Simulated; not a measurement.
# SiH3+ (singlet): wB97M-V, B2PLYP, RKS PBE0 over a scan of the distance Si1–H3, aug-cc-pVDZ

Aim: run SiH3+ (singlet) with these functionals over a scan of the distance Si1–H3, and hold them against the top wave-function level at the same points.

Method: aug-cc-pVDZ, all electrons in the functionals, frozen cores in the correlation of double hybrids and RPA; program: unnamed code, Gaussian basis.

Plan: wB97M-V, B2PLYP, RKS PBE0, at 1.161 Å; 1.321 Å; 1.472 Å; 1.631 Å; 1.839 Å; 2.050 Å; 2.395 Å; 2.754 Å; 3.185 Å; 4.012 Å; 4.924 Å (not every functional at every point).

6 further runs of the same task are left out: 6 for a known fault of the program.

### 1 The geometry

The geometry derives from a PBE0/def2-TZVP stationary point (not a proven minimum). One bond is set to the value named and the two fragments are kept rigid.

4 atoms, charge 1, spin multiplicity 1.

Atoms are counted from 1 here; the program's logs count them from 0.

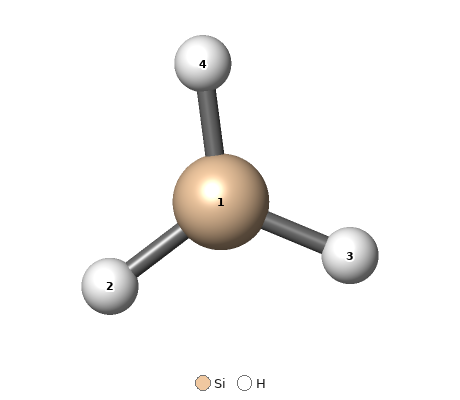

The geometry (silicon light orange, hydrogen white); atoms are numbered from 1 in the order of the file.

No dispersion term is added; wB97M-V holds VV10 nonlocal correlation.

The geometry shown and the zero of energy belong to the point 1.472 Å. The yardstick, FCI, and other wave-function levels (R restricted, U unrestricted, valence and pair active spaces) come from earlier runs.

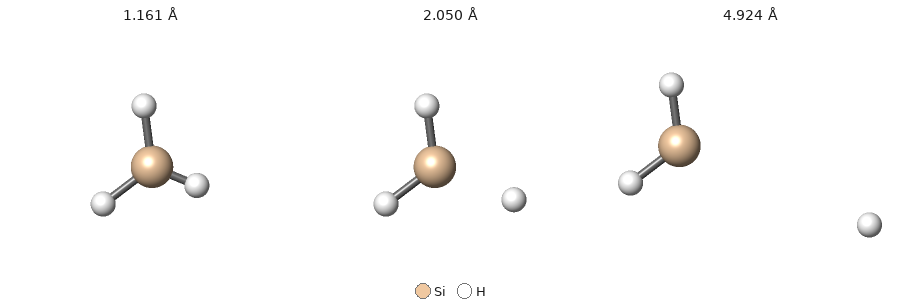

Three points of the scan; sticks are drawn by distance.

### 2 wB97M-V, 1.161 Å

in.yaml reads:

```yaml
crystal:
  periodic: [false, false, false]
  atoms:
    - {symbol: Si, position_ang: [-0.005122, 0.008678, -0.000020]}
    - {symbol: H, position_ang: [1.466820, 0.022904, -0.000116]}
    - {symbol: H, position_ang: [-0.595313, 1.008473, -0.002311]}
    - {symbol: H, position_ang: [-0.728774, -1.273172, 0.002981]}
basis:
  gaussian: {orbitals: aug-cc-pVDZ}
total_charge: 1
hamiltonian: {xc: {name: wB97M-V}}
output: {orbitals: {seedname: orbitals}}
```

Launch:

```bash
$ dft run in.yaml --threads 1 --pin off --events-out ev --progress --plain --max-ram 4096MiB --backend cpu
```

The log of the run (excerpt; [...] marks lines left out):

```text
Functional definition: wB97M-V
  name "wB97M-V"
  cite "Mardirossian & Head-Gordon, J. Chem. Phys. 144, 214110 (2016) doi:10.1063/1.4952647"
  cite "Becke, J. Chem. Phys. 107, 8554 (1997) doi:10.1063/1.475007"
  cite "Vydrov & Van Voorhis, J. Chem. Phys. 133, 244103 (2010) doi:10.1063/1.3521275"
  # Of w^i u^j: cxij and so on, Table III.
[...]
  gx(w, u) = 1 - cx + cx01*u + cx10*w
  gss(w, u) = css00 + css04*u^4 + css10*w + css20*w^2 + css43*w^4*u^3
  gos(w, u) = cos00 + cos10*w + (cos20 + cos21*u)*w^2 + (cos60 + cos61*u)*w^6
[...]
      + integral(e_c_pw_mod_opposite_spin*gos(b97_w_opposite, b97_u_opposite)) + vv10(b, c)
529 factors; their error is unknown
247 factors; integrals over basis functions are off by at most 1.3e-5 eV
[...]
mean field -7914.05280178 eV, -290.8360761277 hartree, gradient 7.5e-5 eV, S^2 0.000000; 0 other end points of the search recorded, 0 dependent functions left out
reference -7914.05283521 eV, -290.8360773562 hartree; 8, 8 occupied and 46, 46 virtual orbitals, 529 factors
Total energy: -7914.05283521 eV, -290.8360773562 hartree
```

Run time: 1.7 s. Hardware: 1 thread of AMD EPYC 7R13, shared host.

### 3 wB97M-V, 1.321 Å

in.yaml reads:

```yaml
crystal:
  periodic: [false, false, false]
  atoms:
    - {symbol: Si, position_ang: [-0.002487, 0.004213, -0.000010]}
    - {symbol: H, position_ang: [1.469456, 0.018438, -0.000106]}
    - {symbol: H, position_ang: [-0.674012, 1.141794, -0.002617]}
    - {symbol: H, position_ang: [-0.726139, -1.277636, 0.002991]}
basis:
  gaussian: {orbitals: aug-cc-pVDZ}
total_charge: 1
hamiltonian: {xc: {name: wB97M-V}}
output: {forces: true, orbitals: {seedname: orbitals}}
```

The command is unchanged.

The log of the run (excerpt; [...] marks lines left out):

```text
Functional definition: wB97M-V
  name "wB97M-V"
  cite "Mardirossian & Head-Gordon, J. Chem. Phys. 144, 214110 (2016) doi:10.1063/1.4952647"
  cite "Becke, J. Chem. Phys. 107, 8554 (1997) doi:10.1063/1.475007"
  cite "Vydrov & Van Voorhis, J. Chem. Phys. 133, 244103 (2010) doi:10.1063/1.3521275"
  # Of w^i u^j: cxij and so on, Table III.
[...]
  gx(w, u) = 1 - cx + cx01*u + cx10*w
[...]
Total energy: -7915.30328486 eV, -290.8820305332 hartree
Atom 0 at    -0.002487     0.004213    -0.000010 Å, force     2.089435    -3.539557     0.008112 eV/Å
Atom 1 at     1.469456     0.018438    -0.000106 Å, force     0.020074    -0.018385     0.000042 eV/Å
Atom 2 at    -0.674012     1.141794    -0.002617 Å, force    -2.115907     3.584401    -0.008214 eV/Å
Atom 3 at    -0.726139    -1.277636     0.002991 Å, force     0.006397    -0.026459     0.000061 eV/Å
Dipole moment:    -0.001985     0.003363    -0.000008 e Å
```

Wall time 1.8 s (1 thread of AMD EPYC 7R13, shared host).

### 4 wB97M-V, 1.472 Å

in.yaml reads:

```yaml
crystal:
  periodic: [false, false, false]
  atoms:
    - {symbol: Si, position_ang: [0.000000, 0.000000, 0.000000]}
    - {symbol: H, position_ang: [1.471943, 0.014227, -0.000096]}
    - {symbol: H, position_ang: [-0.748293, 1.267623, -0.002905]}
    - {symbol: H, position_ang: [-0.723650, -1.281850, 0.003001]}
basis:
  gaussian: {orbitals: aug-cc-pVDZ}
total_charge: 1
hamiltonian: {xc: {name: wB97M-V}}
output: {forces: true, orbitals: {seedname: orbitals}}
```

Launched as before.

The log of the run (excerpt; [...] marks lines left out):

```text
Functional definition: wB97M-V
  name "wB97M-V"
  cite "Mardirossian & Head-Gordon, J. Chem. Phys. 144, 214110 (2016) doi:10.1063/1.4952647"
  cite "Becke, J. Chem. Phys. 107, 8554 (1997) doi:10.1063/1.475007"
  cite "Vydrov & Van Voorhis, J. Chem. Phys. 133, 244103 (2010) doi:10.1063/1.3521275"
  # Of w^i u^j: cxij and so on, Table III.
[...]
  gx(w, u) = 1 - cx + cx01*u + cx10*w
[...]
Total energy: -7915.58848357 eV, -290.8925113927 hartree
Atom 0 at     0.000000     0.000000     0.000000 Å, force     0.000038     0.000000    -0.000000 eV/Å
Atom 1 at     1.471943     0.014227    -0.000096 Å, force     0.033157     0.000320    -0.000002 eV/Å
Atom 2 at    -0.748293     1.267623    -0.002905 Å, force    -0.016875     0.028605    -0.000066 eV/Å
Atom 3 at    -0.723650    -1.281850     0.003001 Å, force    -0.016319    -0.028925     0.000068 eV/Å
Dipole moment:     0.000000     0.000000    -0.000000 e Å
```

Wall time 1.9 s (1 thread of AMD EPYC 7R13, shared host).

### 5 wB97M-V, 1.631 Å

in.yaml reads:

```yaml
crystal:
  periodic: [false, false, false]
  atoms:
    - {symbol: Si, position_ang: [0.002619, -0.004436, 0.000010]}
    - {symbol: H, position_ang: [1.474561, 0.009794, -0.000086]}
    - {symbol: H, position_ang: [-0.826498, 1.400098, -0.003209]}
    - {symbol: H, position_ang: [-0.721029, -1.286287, 0.003011]}
basis:
  gaussian: {orbitals: aug-cc-pVDZ}
total_charge: 1
hamiltonian: {xc: {name: wB97M-V}}
output: {forces: true, orbitals: {seedname: orbitals}}
```

The command is unchanged.

The log of the run (excerpt; [...] marks lines left out):

```text
Functional definition: wB97M-V
  name "wB97M-V"
  cite "Mardirossian & Head-Gordon, J. Chem. Phys. 144, 214110 (2016) doi:10.1063/1.4952647"
  cite "Becke, J. Chem. Phys. 107, 8554 (1997) doi:10.1063/1.475007"
  cite "Vydrov & Van Voorhis, J. Chem. Phys. 133, 244103 (2010) doi:10.1063/1.3521275"
  # Of w^i u^j: cxij and so on, Table III.
[...]
  gx(w, u) = 1 - cx + cx01*u + cx10*w
[...]
Total energy: -7915.39284069 eV, -290.8853216494 hartree
Atom 0 at     0.002619    -0.004436     0.000010 Å, force    -1.146830     1.942745    -0.004452 eV/Å
Atom 1 at     1.474561     0.009794    -0.000086 Å, force     0.053853     0.015369    -0.000038 eV/Å
Atom 2 at    -0.826498     1.400098    -0.003209 Å, force     1.132453    -1.918390     0.004397 eV/Å
Atom 3 at    -0.721029    -1.286287     0.003011 Å, force    -0.039476    -0.039724     0.000094 eV/Å
Dipole moment:    -0.000202     0.000343    -0.000001 e Å
```

Run time: 1.8 s. Hardware: 1 thread of AMD EPYC 7R13, shared host.

From 1.472 Å: +4.5 kcal/mol.

### 6 wB97M-V, 1.839 Å

in.yaml reads:

```yaml
crystal:
  periodic: [false, false, false]
  atoms:
    - {symbol: Si, position_ang: [0.006044, -0.010239, 0.000023]}
    - {symbol: H, position_ang: [1.477987, 0.003989, -0.000073]}
    - {symbol: H, position_ang: [-0.928807, 1.573415, -0.003606]}
    - {symbol: H, position_ang: [-0.717605, -1.292090, 0.003024]}
basis:
  gaussian: {orbitals: aug-cc-pVDZ}
total_charge: 1
hamiltonian: {xc: {name: wB97M-V}}
output: {forces: true, orbitals: {seedname: orbitals}}
```

The command is unchanged.

The log of the run (excerpt; [...] marks lines left out):

```text
Functional definition: wB97M-V
  name "wB97M-V"
  cite "Mardirossian & Head-Gordon, J. Chem. Phys. 144, 214110 (2016) doi:10.1063/1.4952647"
  cite "Becke, J. Chem. Phys. 107, 8554 (1997) doi:10.1063/1.475007"
  cite "Vydrov & Van Voorhis, J. Chem. Phys. 133, 244103 (2010) doi:10.1063/1.3521275"
  # Of w^i u^j: cxij and so on, Table III.
[...]
  gx(w, u) = 1 - cx + cx01*u + cx10*w
[...]
Total energy: -7914.78001953 eV, -290.8628008873 hartree
Atom 0 at     0.006044    -0.010239     0.000023 Å, force    -1.768257     2.995459    -0.006864 eV/Å
Atom 1 at     1.477987     0.003989    -0.000073 Å, force     0.089442     0.024858    -0.000061 eV/Å
Atom 2 at    -0.928807     1.573415    -0.003606 Å, force     1.743795    -2.954018     0.006769 eV/Å
Atom 3 at    -0.717605    -1.292090     0.003024 Å, force    -0.064979    -0.066298     0.000156 eV/Å
Dipole moment:    -0.006416     0.010870    -0.000025 e Å
```

Run time: 1.9 s. Hardware: 1 thread of AMD EPYC 7R13, shared host.

From 1.472 Å: +18.6 kcal/mol.

### 7 wB97M-V, 2.050 Å

in.yaml reads:

```yaml
crystal:
  periodic: [false, false, false]
  atoms:
    - {symbol: Si, position_ang: [0.009520, -0.016127, 0.000037]}
    - {symbol: H, position_ang: [1.481463, -0.001899, -0.000059]}
    - {symbol: H, position_ang: [-1.032593, 1.749231, -0.004009]}
    - {symbol: H, position_ang: [-0.714130, -1.297977, 0.003038]}
basis:
  gaussian: {orbitals: aug-cc-pVDZ}
total_charge: 1
hamiltonian: {xc: {name: wB97M-V}}
output: {orbitals: {seedname: orbitals}}
```

Launched as before.

The log of the run (excerpt; [...] marks lines left out):

```text
Functional definition: wB97M-V
  name "wB97M-V"
  cite "Mardirossian & Head-Gordon, J. Chem. Phys. 144, 214110 (2016) doi:10.1063/1.4952647"
  cite "Becke, J. Chem. Phys. 107, 8554 (1997) doi:10.1063/1.475007"
  cite "Vydrov & Van Voorhis, J. Chem. Phys. 133, 244103 (2010) doi:10.1063/1.3521275"
  # Of w^i u^j: cxij and so on, Table III.
[...]
  gx(w, u) = 1 - cx + cx01*u + cx10*w
[...]
      + integral(e_c_pw_mod_opposite_spin*gos(b97_w_opposite, b97_u_opposite)) + vv10(b, c)
529 factors; their error is unknown
247 factors; integrals over basis functions are off by at most 1.3e-5 eV
[...]
mean field -7914.02078903 eV, -290.8348996809 hartree, gradient 4.3e-5 eV, S^2 0.000000; 0 other end points of the search recorded, 0 dependent functions left out
reference -7914.02082459 eV, -290.8349009875 hartree; 8, 8 occupied and 46, 46 virtual orbitals, 529 factors
Total energy: -7914.02082459 eV, -290.8349009875 hartree
```

It took 1.7 s on 1 thread of AMD EPYC 7R13, shared host.

From 1.472 Å: +36.2 kcal/mol.

### 8 wB97M-V, 2.395 Å

in.yaml reads:

```yaml
crystal:
  periodic: [false, false, false]
  atoms:
    - {symbol: Si, position_ang: [0.015202, -0.025752, 0.000059]}
    - {symbol: H, position_ang: [1.487145, -0.011525, -0.000037]}
    - {symbol: H, position_ang: [-1.202290, 2.036701, -0.004667]}
    - {symbol: H, position_ang: [-0.708448, -1.307603, 0.003060]}
basis:
  gaussian: {orbitals: aug-cc-pVDZ}
total_charge: 1
magnetization: {spin_polarized: true, initial_magnetization: 0}
hamiltonian: {xc: {name: wB97M-V}}
output: {orbitals: {seedname: orbitals}}
```

Launched as before.

The log of the run (excerpt; [...] marks lines left out):

```text
Functional definition: wB97M-V
  name "wB97M-V"
  cite "Mardirossian & Head-Gordon, J. Chem. Phys. 144, 214110 (2016) doi:10.1063/1.4952647"
  cite "Becke, J. Chem. Phys. 107, 8554 (1997) doi:10.1063/1.475007"
  cite "Vydrov & Van Voorhis, J. Chem. Phys. 133, 244103 (2010) doi:10.1063/1.3521275"
  # Of w^i u^j: cxij and so on, Table III.
[...]
  gx(w, u) = 1 - cx + cx01*u + cx10*w
[...]
      + integral(e_c_pw_mod_opposite_spin*gos(b97_w_opposite, b97_u_opposite)) + vv10(b, c)
529 factors; their error is unknown
247 factors; integrals over basis functions are off by at most 1.8e-5 eV
[...]
mean field -7912.81660388 eV, -290.7906466930 hartree, gradient 6.3e-6 eV, S^2 0.005408; 3 other end points of the search recorded, 0 dependent functions left out
reference -7912.81664543 eV, -290.7906482199 hartree; 8, 8 occupied and 46, 46 virtual orbitals, 529 factors
Total energy: -7912.81664543 eV, -290.7906482199 hartree
```

Wall time 11 s (1 thread of AMD EPYC 7R13, shared host).

From the report: ⟨S²⟩ of the determinant 0.005 (pure singlet: 0.00).

From 1.472 Å: +63.9 kcal/mol.

### 9 wB97M-V, 2.754 Å

in.yaml reads:

```yaml
crystal:
  periodic: [false, false, false]
  atoms:
    - {symbol: Si, position_ang: [0.021115, -0.035769, 0.000082]}
    - {symbol: H, position_ang: [1.493058, -0.021542, -0.000014]}
    - {symbol: H, position_ang: [-1.378873, 2.335838, -0.005353]}
    - {symbol: H, position_ang: [-0.702535, -1.317619, 0.003083]}
basis:
  gaussian: {orbitals: aug-cc-pVDZ}
total_charge: 1
magnetization: {spin_polarized: true, initial_magnetization: 0}
hamiltonian: {xc: {name: wB97M-V}}
output: {orbitals: {seedname: orbitals}}
```

The command is unchanged.

The log of the run (excerpt; [...] marks lines left out):

```text
Functional definition: wB97M-V
  name "wB97M-V"
  cite "Mardirossian & Head-Gordon, J. Chem. Phys. 144, 214110 (2016) doi:10.1063/1.4952647"
  cite "Becke, J. Chem. Phys. 107, 8554 (1997) doi:10.1063/1.475007"
  cite "Vydrov & Van Voorhis, J. Chem. Phys. 133, 244103 (2010) doi:10.1063/1.3521275"
  # Of w^i u^j: cxij and so on, Table III.
[...]
  gx(w, u) = 1 - cx + cx01*u + cx10*w
[...]
      + integral(e_c_pw_mod_opposite_spin*gos(b97_w_opposite, b97_u_opposite)) + vv10(b, c)
529 factors; their error is unknown
247 factors; integrals over basis functions are off by at most 3.2e-5 eV
[...]
mean field -7912.05132724 eV, -290.7625232950 hartree, gradient 2.2e-5 eV, S^2 0.562718; 3 other end points of the search recorded, 0 dependent functions left out
reference -7912.05137442 eV, -290.7625250290 hartree; 8, 8 occupied and 46, 46 virtual orbitals, 529 factors
Total energy: -7912.05137442 eV, -290.7625250290 hartree
```

Wall time 8.5 s (1 thread of AMD EPYC 7R13, shared host).

From the report: ⟨S²⟩ of the determinant 0.563 (pure singlet: 0.00). The determinant is far from a pure spin state, so its energy mixes those of several spin states (harmless only where they are near-degenerate, as at dissociation).

From 1.472 Å: +81.6 kcal/mol.

### 10 wB97M-V, 3.185 Å

in.yaml reads:

```yaml
crystal:
  periodic: [false, false, false]
  atoms:
    - {symbol: Si, position_ang: [0.028214, -0.047794, 0.000110]}
    - {symbol: H, position_ang: [1.500156, -0.033567, 0.000014]}
    - {symbol: H, position_ang: [-1.590872, 2.694968, -0.006176]}
    - {symbol: H, position_ang: [-0.695436, -1.329645, 0.003111]}
basis:
  gaussian: {orbitals: aug-cc-pVDZ}
total_charge: 1
magnetization: {spin_polarized: true, initial_magnetization: 0}
hamiltonian: {xc: {name: wB97M-V}}
output: {forces: true, orbitals: {seedname: orbitals}}
```

Launched as before.

The log of the run:

```text
Functional definition: wB97M-V
  name "wB97M-V"
  cite "Mardirossian & Head-Gordon, J. Chem. Phys. 144, 214110 (2016) doi:10.1063/1.4952647"
  cite "Becke, J. Chem. Phys. 107, 8554 (1997) doi:10.1063/1.475007"
  cite "Vydrov & Van Voorhis, J. Chem. Phys. 133, 244103 (2010) doi:10.1063/1.3521275"
  # Of w^i u^j: cxij and so on, Table III.
  parameter omega = 0.3/bohr
  parameter cx = 0.15
  parameter cx01 = 1.007
  parameter cx10 = 0.259
  parameter css00 = 0.443
  parameter css04 = -1.437
  parameter css10 = -4.535
  parameter css20 = -3.390
  parameter css43 = 4.278
  parameter cos00 = 1.000
  parameter cos10 = 1.358
  parameter cos20 = 2.924
  parameter cos21 = -8.812
  parameter cos60 = -1.390
  parameter cos61 = 9.142
  parameter b = 6.0
  parameter c = 0.01
  gx(w, u) = 1 - cx + cx01*u + cx10*w
  gss(w, u) = css00 + css04*u^4 + css10*w + css20*w^2 + css43*w^4*u^3
  gos(w, u) = cos00 + cos10*w + (cos20 + cos21*u)*w^2 + (cos60 + cos61*u)*w^6
  exchange = spin_sum(e_x_unif_sr(omega)*gx(b97_w, b97_u_x)) + cx*exact_x_sr(omega) + exact_x_lr(omega)
  correlation = spin_sum(e_c_pw_mod_same_spin*gss(b97_w, b97_u_same))
      + integral(e_c_pw_mod_opposite_spin*gos(b97_w_opposite, b97_u_opposite)) + vv10(b, c)
529 factors; integrals over basis functions are off by at most 7.7e-4 eV
247 factors; integrals over basis functions are off by at most 4.1e-5 eV
mean field evaluation 1: about -7908.6166 eV, gradient 9.9e0 eV
mean field evaluation 2: about -7908.2218 eV, gradient 1.4e1 eV
mean field evaluation 4: about -7910.8444 eV, gradient 4.0e-1 eV
mean field evaluation 8: about -7910.8470 eV, gradient 1.3e-2 eV
mean field evaluation 16: about -7911.6623 eV, gradient 1.9e0 eV
mean field evaluation 32: about -7911.7013 eV, gradient 1.2e-2 eV
mean field -7911.70130028 eV, -290.7496600416 hartree, gradient 2.5e-5 eV, S^2 0.828832; 3 other end points of the search recorded, 0 dependent functions left out
the calculation of the forces begins
reference -7911.70135709 eV, -290.7496621294 hartree; 8, 8 occupied and 46, 46 virtual orbitals, 529 factors
Total energy: -7911.70135709 eV, -290.7496621294 hartree
Atom 0 at     0.028214    -0.047794     0.000110 Å, force    -0.527801     0.894104    -0.002049 eV/Å
Atom 1 at     1.500156    -0.033567     0.000014 Å, force     0.417470    -0.077040     0.000161 eV/Å
Atom 2 at    -1.590872     2.694968    -0.006176 Å, force     0.244587    -0.414336     0.000950 eV/Å
Atom 3 at    -0.695436    -1.329645     0.003111 Å, force    -0.134257    -0.402729     0.000939 eV/Å
Dipole moment:    -0.046937     0.079513    -0.000182 e Å
```

Wall time 12 s (1 thread of AMD EPYC 7R13, shared host).

From the report: ⟨S²⟩ of the determinant 0.829 (pure singlet: 0.00). The determinant is far from a pure spin state, so its energy mixes those of several spin states (harmless only where they are near-degenerate, as at dissociation).

From 1.472 Å: +89.6 kcal/mol.

### 11 wB97M-V, 4.012 Å

in.yaml reads:

```yaml
crystal:
  periodic: [false, false, false]
  atoms:
    - {symbol: Si, position_ang: [0.041835, -0.070869, 0.000162]}
    - {symbol: H, position_ang: [1.513778, -0.056641, 0.000066]}
    - {symbol: H, position_ang: [-1.997654, 3.384065, -0.007755]}
    - {symbol: H, position_ang: [-0.681815, -1.352719, 0.003163]}
basis:
  gaussian: {orbitals: aug-cc-pVDZ}
total_charge: 1
magnetization: {spin_polarized: true, initial_magnetization: 0}
hamiltonian: {xc: {name: wB97M-V}}
output: {forces: true, orbitals: {seedname: orbitals}}
```

Same command.

The log of the run:

```text
Functional definition: wB97M-V
  name "wB97M-V"
  cite "Mardirossian & Head-Gordon, J. Chem. Phys. 144, 214110 (2016) doi:10.1063/1.4952647"
  cite "Becke, J. Chem. Phys. 107, 8554 (1997) doi:10.1063/1.475007"
  cite "Vydrov & Van Voorhis, J. Chem. Phys. 133, 244103 (2010) doi:10.1063/1.3521275"
  # Of w^i u^j: cxij and so on, Table III.
  parameter omega = 0.3/bohr
  parameter cx = 0.15
  parameter cx01 = 1.007
  parameter cx10 = 0.259
  parameter css00 = 0.443
  parameter css04 = -1.437
  parameter css10 = -4.535
  parameter css20 = -3.390
  parameter css43 = 4.278
  parameter cos00 = 1.000
  parameter cos10 = 1.358
  parameter cos20 = 2.924
  parameter cos21 = -8.812
  parameter cos60 = -1.390
  parameter cos61 = 9.142
  parameter b = 6.0
  parameter c = 0.01
  gx(w, u) = 1 - cx + cx01*u + cx10*w
  gss(w, u) = css00 + css04*u^4 + css10*w + css20*w^2 + css43*w^4*u^3
  gos(w, u) = cos00 + cos10*w + (cos20 + cos21*u)*w^2 + (cos60 + cos61*u)*w^6
  exchange = spin_sum(e_x_unif_sr(omega)*gx(b97_w, b97_u_x)) + cx*exact_x_sr(omega) + exact_x_lr(omega)
  correlation = spin_sum(e_c_pw_mod_same_spin*gss(b97_w, b97_u_same))
      + integral(e_c_pw_mod_opposite_spin*gos(b97_w_opposite, b97_u_opposite)) + vv10(b, c)
529 factors; integrals over basis functions are off by at most 7.8e-4 eV
247 factors; integrals over basis functions are off by at most 5.1e-5 eV
mean field evaluation 1: about -7906.4426 eV, gradient 9.6e0 eV
mean field evaluation 2: about -7898.0284 eV, gradient 2.1e1 eV
mean field evaluation 4: about -7909.6952 eV, gradient 2.1e0 eV
mean field evaluation 8: about -7909.7595 eV, gradient 1.3e-2 eV
mean field evaluation 16: about -7910.1359 eV, gradient 2.3e0 eV
mean field evaluation 32: about -7911.5130 eV, gradient 1.3e-2 eV
mean field -7911.51299089 eV, -290.7427397992 hartree, gradient 2.0e-5 eV, S^2 0.974360; 3 other end points of the search recorded, 0 dependent functions left out
the calculation of the forces begins
reference -7911.51305904 eV, -290.7427423037 hartree; 8, 8 occupied and 46, 46 virtual orbitals, 529 factors
Total energy: -7911.51305904 eV, -290.7427423037 hartree
Atom 0 at     0.041835    -0.070869     0.000162 Å, force    -0.300984     0.509872    -0.001168 eV/Å
Atom 1 at     1.513778    -0.056641     0.000066 Å, force     0.445450    -0.031786     0.000055 eV/Å
Atom 2 at    -1.997654     3.384065    -0.007755 Å, force     0.042931    -0.072725     0.000167 eV/Å
Atom 3 at    -0.681815    -1.352719     0.003163 Å, force    -0.187397    -0.405361     0.000947 eV/Å
Dipole moment:     0.059168    -0.100232     0.000230 e Å
```

Wall time 8.5 s (1 thread of AMD EPYC 7R13, shared host).

From the report: ⟨S²⟩ of the determinant 0.974 (pure singlet: 0.00). The determinant is far from a pure spin state, so its energy mixes those of several spin states (harmless only where they are near-degenerate, as at dissociation).

From 1.472 Å: +94.0 kcal/mol.

(Continued in part 2 of 3.)
